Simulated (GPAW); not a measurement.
Consider AlNi (Pm-3m).

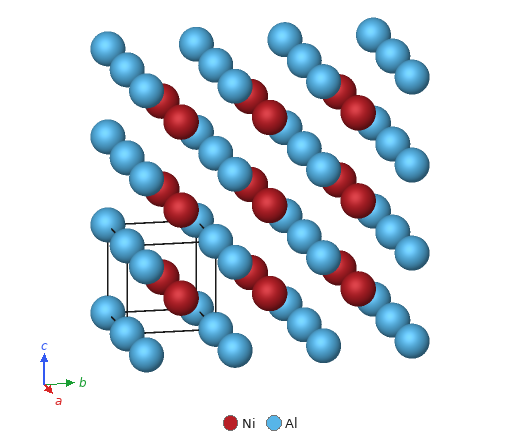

The structure (nickel red, aluminium blue). 2×3×3 cells are drawn. Some periodic images of atoms are drawn too.

```xyz
2
Lattice="2.8810 0.0000 0.0000 0.0000 2.8810 0.0000 0.0000 0.0000 2.8810" Properties=species:S:1:pos:R:3 pbc="T T T"
Ni    1.4405    1.4405    1.4405
Al    0.0000    0.0000    0.0000
```

Absorber: atom 1, with 8 Al at 2.50 Å and 6 Ni at 2.88 Å (cube and octahedron, as in bcc, site symmetry m-3m). Method: GPAW, PBE, excited-electron core hole (neutral cell), 16-atom cell with 5.8 Å between holes, 6×6×6 k points, dipole transitions, Gaussian full width 1.44 eV up to 4 eV, rising linearly to 3.5 eV at 25 eV.

The database entry behind the starting cell differs from later determinations by our own check (about 0.2 % short), so it need not match the best structure at ambient conditions.

Q: Where do the maxima of the Ni K edge fall?

Main maxima up to 30 eV above the zero (height): 2.8 eV (0.84), 8.9 eV (1.13), 16.3 eV (1.28) and 26.3 eV (1.76). A K edge sees empty p states, which here mix into the lowest empty bands, so that weight starts at the zero. The total-energy difference is 8329.57 eV. The tabulated edge of the element is 8333 eV. The functional leaves an error of a few eV in such absolute values.

The Ni K spectrum (energy from the lowest empty level; intensity scaled to a mean of 1 over the first 20 eV):

```tsv
E (eV)	intensity
-2.0	0.00
-0.5	0.14
1.0	0.53
2.5	0.82
4.0	0.80
5.5	0.93
7.0	1.01
8.5	1.12
10.0	1.03
11.5	0.95
13.0	1.04
14.5	1.16
16.0	1.28
17.5	1.25
19.0	1.19
20.5	1.12
22.0	1.15
23.5	1.37
25.0	1.65
26.5	1.75
28.0	1.61
29.5	1.36
31.0	1.08
```

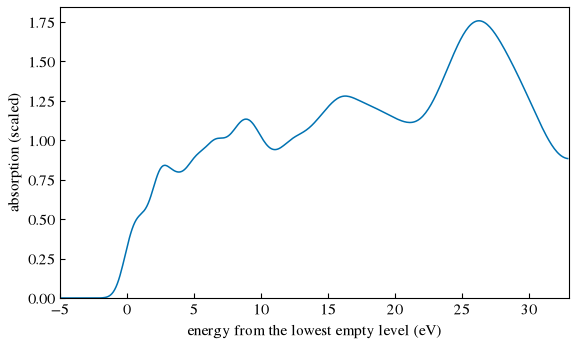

The Ni K edge.

The hole lies in one spin channel, while the script sums the empty states of both and takes the lower zero; where the two channels are split, this blurs and shifts the curve. Quadrupole 1s→3d transitions, which feed the pre-edge, are not in the dipole spectrum. The starting moments shrank to 0.00 μB or less, so this is hardly a magnetic state. The holes are only 5.8 Å apart, so the shape is probably not converged with cell size; no larger cell was run here. Lifetime broadening is put in by hand, and intensities beyond about 20 eV depend on it and on the partial waves. The structure is a published determination, not relaxed.

Measured cost of the runs behind these results (GPAW, PBE, spin-polarised, AlNi, cutoff 430 eV), all on 4 MPI ranks of Arm Neoverse V2, shared host:

| run | atoms | k-mesh | spectrum's k-mesh | empty bands | core hole | wall time |
| --- | --- | --- | --- | --- | --- | --- |
| SCF | 2 | 9×9×9 | – | – | – | 5.1 s |
| core-level spectrum | 16 | 4×4×4 | 6×6×6 | 157 | XCH | 6.9 min |

[Banner, clock and machine lines of the logs are left out without a mark of their own.]

[Logs are printed without paths, hosts, clocks, repeated set-up lines and the standing remarks that a program may print on its own settings, such as how far it seeks lower states.]

[Hosts, paths, dates, database ids (printed as entryN), source tags and the programs' standing remarks are cut or masked in the printed files.]

[Lists of maxima count a maximum above −3 eV only where it reaches 4 % of the highest in the window and stands out from its surroundings by 2 % of it (1.5 % where it reaches 55 %); shoulders and weaker maxima are passed over, and of the rest the first, up to two pre-edge ones and the few strongest are named.]
